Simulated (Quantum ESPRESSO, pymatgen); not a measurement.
# Which functional gets the lattice constants of ScGa₃ right?

ScGa₃, cubic, space group Pm3̄m (No. 221), with a = 4.095 Å, as measured (Journal of the Less-Common Metals 64, 185 (1979)). The cell and the atoms were relaxed at zero pressure with three functionals in Quantum ESPRESSO.

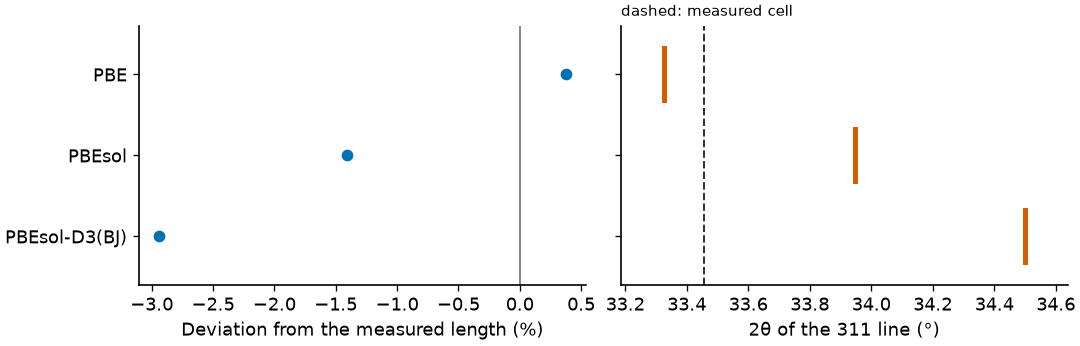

The volume deviates by −8.6 % with PBEsol-D3(BJ), the smallest cell, to +1.1 % with PBE, the largest. The dispersion correction in PBEsol-D3(BJ) makes the cell's volume 4.6 % smaller than with PBEsol alone. In a powder pattern that matters: with Mo Kα radiation (0.7107 Å) the (311) line stands at 33.45° for the measured cell and between 33.33° and 34.50° for the computed ones, a smaller cell giving the larger angle. The computed cells leave out thermal expansion and zero-point motion, which usually make a real cell slightly larger; the temperature of the measurement isn't recorded.

| functional | a (Å) | volume (%) |
| --- | --- | --- |
| measured | 4.095 |  |
| PBEsol-D3(BJ) | 3.975 | −8.6 |
| PBEsol | 4.037 | −4.2 |
| PBE | 4.110 | +1.1 |

What the underlying runs cost (ScGa3), on shared hosts:

| program | run | level | atoms | k-mesh | cutoff | hardware | wall time |
| --- | --- | --- | --- | --- | --- | --- | --- |
| pymatgen | X-ray powder pattern | – | – | – | – | 4 threads of Intel Xeon at 2.70GHz | 3.8 s |
| Quantum ESPRESSO's pw.x | cell relaxation | PBE | 4 | 8×8×8 | 544.2 eV | 4 MPI ranks of Intel Xeon at 2.70GHz | 79 s |
| Quantum ESPRESSO's pw.x | cell relaxation | PBEsol | 4 | 8×8×8 | 544.2 eV | 4 MPI ranks of Intel Xeon at 2.70GHz | 95 s |
| Quantum ESPRESSO's pw.x | cell relaxation | PBEsol-D3(BJ) | 4 | 8×8×8 | 544.2 eV | 4 MPI ranks of Intel Xeon at 2.70GHz | 90 s |

[This study's Quantum ESPRESSO runs used version 7.5.]
